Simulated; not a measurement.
Single-point calculation, with input and output: AsH$_{3}$

System: AsH$_{3}$.
Method: RHF-CCSD(T), frozen core/def2-QZVPP.

The geometry comes from this level: PBE0-D4/def2-TZVP.

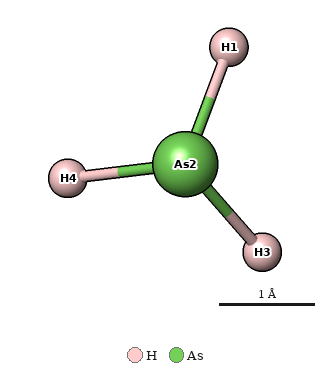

Fig. 1: The structure as given in the input (ball-and-stick view, seen at a tilt; atoms are numbered from 1 in the order of the input). Bond lengths as drawn: As–H 1.52 Å.

The input:
```yaml
crystal:
  periodic: [false, false, false]
  atoms:
    - {symbol: H, position_ang: [0.286567, 1.677299, -1.039182]}
    - {symbol: As, position_ang: [0.549479, 1.166829, -2.448418]}
    - {symbol: H, position_ang: [-0.546955, 0.118336, -2.330045]}
    - {symbol: H, position_ang: [1.608587, 0.192082, -1.954908]}
basis:
  gaussian: {orbitals: "def2-QZVPP.json"}
correlation: {method: ccsd_t}
```

Command:
```bash
dft run in.yaml --threads 8 --pin off --events-out ev --progress --plain --max-ram 19148MiB
```

The program's output:
```
Functional definition: HF
  name "HF"
  cite "Fock, Z. Phys. 61, 126 (1930) doi:10.1007/BF01340294"
  parent pbe
  exchange = exact_x
  correlation = 0
1104 factors; integrals over basis functions are off by at most 9.0e-4 eV
mean field evaluation 1: about -60843.4914 eV, gradient 8.8e0 eV
mean field evaluation 2: about -60843.5264 eV, gradient 8.9e0 eV
mean field evaluation 4: about -60844.0281 eV, gradient 9.2e-1 eV
mean field evaluation 8: about -60844.0318 eV, gradient 2.3e-3 eV
mean field evaluation 16: about -60844.0270 eV, gradient 1.1e0 eV
mean field -60844.03183717 eV, -2235.9769284498 hartree, gradient 2.4e-6 eV, S^2 0.000000; 0 other end points of the search recorded, 0 dependent functions left out
9 core orbitals not correlated: weight in the atoms' cores, before any rotation towards them, 1.000 or more for the frozen orbitals, at most 0.000 for the correlated occupied ones
reference -60844.03183717 eV, -2235.9769284498 hartree; 9, 9 occupied and 161, 161 virtual orbitals, 1104 factors
second order -15.51421701 eV of doubles, -0.00000000 eV of singles
cycle   1  -15.06299790 eV  change    4.5e-1 eV  update   7.3e-2
cycle   2  -15.41795382 eV  change   -3.5e-1 eV  update   2.1e-2
cycle   3  -15.43064415 eV  change   -1.3e-2 eV  update   9.9e-3
cycle   4  -15.42346144 eV  change    7.2e-3 eV  update   2.5e-3
cycle   5  -15.42403562 eV  change   -5.7e-4 eV  update   7.7e-4
cycle   6  -15.42420580 eV  change   -1.7e-4 eV  update   2.3e-4
cycle   7  -15.42397708 eV  change    2.3e-4 eV  update   6.3e-5
cycle   8  -15.42403604 eV  change   -5.9e-5 eV  update   2.1e-5
cycle   9  -15.42404324 eV  change   -7.2e-6 eV  update   5.6e-6
perturbative correction -0.37373601 eV, -0.0137345451 hartree
Total energy: -60859.82961642 eV, -2236.5574861293 hartree
```

Summary:

```json
{"quantity": "outcome", "value": "converged"}
{"quantity": "total energy", "value": "−60859.8296 eV"}
{"quantity": "mean-field energy", "value": "−60844.0318 eV"}
{"quantity": "CCSD correlation", "value": "−15.4240 eV"}
{"quantity": "(T) correction", "value": "−0.3737 eV"}
{"quantity": "T1 diagnostic", "value": "0.013"}
{"quantity": "SCF solution under orbital rotations", "value": "stable"}
{"quantity": "hardware", "value": "8 threads of Arm Neoverse V2, 23 GiB of memory available, shared host"}
{"quantity": "wall time", "value": "8 s (CPU time 57 s)"}
{"quantity": "peak memory", "value": "1.7 GiB"}
```
